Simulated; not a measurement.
Run report: SiH3Cl, single-point calculation

SiH3Cl, computed with RKS PBE0-D4/def2-TZVPPD.

The input adds 4 ghost centres (basis functions without nuclei or electrons, not drawn) at the places of a partner molecule, so the energy is that in the basis of the pair. The geometry: rigid move from PBE0-D4/def2-TZVP.

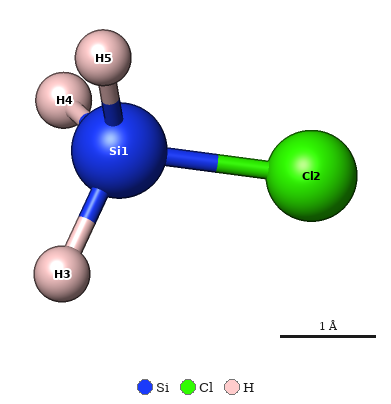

The structure (ball-and-stick view, seen at a tilt; atoms are numbered from 1 in the order of the input). Bond lengths as drawn: Cl–Si 2.06 Å and H–Si 1.48 Å.

## Input file
```yaml
crystal:
  periodic: [false, false, false]
  atoms:
    - {symbol: Si, position_ang: [-0.058540, 0.219243, 2.124566]}
    - {symbol: Cl, position_ang: [1.805518, 0.994240, 1.714975]}
    - {symbol: H, position_ang: [-0.094879, -1.189682, 1.676513]}
    - {symbol: H, position_ang: [-1.074385, 1.031277, 1.420434]}
    - {symbol: H, position_ang: [-0.259012, 0.299862, 3.590499]}
basis:
  gaussian:
    orbitals: "def2-TZVPPD.json"
    ghost_atoms:
      - {symbol: C, position_ang: [-0.596745, -0.516738, -2.188952]}
      - {symbol: C, position_ang: [0.471425, -0.019057, -1.976631]}
      - {symbol: H, position_ang: [-1.545373, -0.959394, -2.383507]}
      - {symbol: H, position_ang: [1.418711, 0.423904, -1.774086]}
hamiltonian: {xc: pbe0, dispersion: d4}
```

Run as:
```bash
dft run in.yaml --threads 4 --pin off --events-out ev --progress --plain --max-ram 9574MiB
```

## Log
```
Functional definition: PBE0
  name "PBE0"
  cite "Adamo & Barone, J. Chem. Phys. 110, 6158 (1999) doi:10.1063/1.478522"
  cite "Perdew, Burke & Ernzerhof, Phys. Rev. Lett. 77, 3865 (1996) doi:10.1103/PhysRevLett.77.3865"
  parent pbe
  parameter a = 0.25
  parameter kappa = 0.804
  parameter beta = 0.06672455060314922
  exchange = (1 - a)*pbe_x(kappa = kappa, mu = beta*pi^2/3) + a*exact_x
  correlation = pbe_c(beta = beta)
1249 factors; their error is unknown
mean field evaluation 1: about -20443.0160 eV, gradient 1.1e1 eV
mean field evaluation 2: about -20443.2335 eV, gradient 6.9e0 eV
mean field evaluation 4: about -20443.3181 eV, gradient 1.8e-1 eV
mean field evaluation 8: about -20443.3696 eV, gradient 2.4e-2 eV
mean field -20443.36956257 eV, -751.2799744108 hartree, gradient 4.9e-5 eV, S^2 0.000000; 0 other end points of the search recorded, 0 dependent functions left out
reference -20443.36960297 eV, -751.2799758956 hartree; 17, 17 occupied and 241, 241 virtual orbitals, 1249 factors
Total energy: -20443.43189975 eV, -751.2822652601 hartree
```

## Summary

| quantity | value |
| --- | --- |
| outcome | converged |
| total energy | −20443.4319 eV |
| mean-field energy | −20443.3696 eV |
| dispersion energy | −0.0623 eV |
| SCF solution under orbital rotations | stable |
| hardware | 4 threads of Arm Neoverse V2, 23 GiB of memory available, shared host |
| wall time | 2.2 s (CPU time 7.8 s) |
| peak memory | 0.49 GiB |
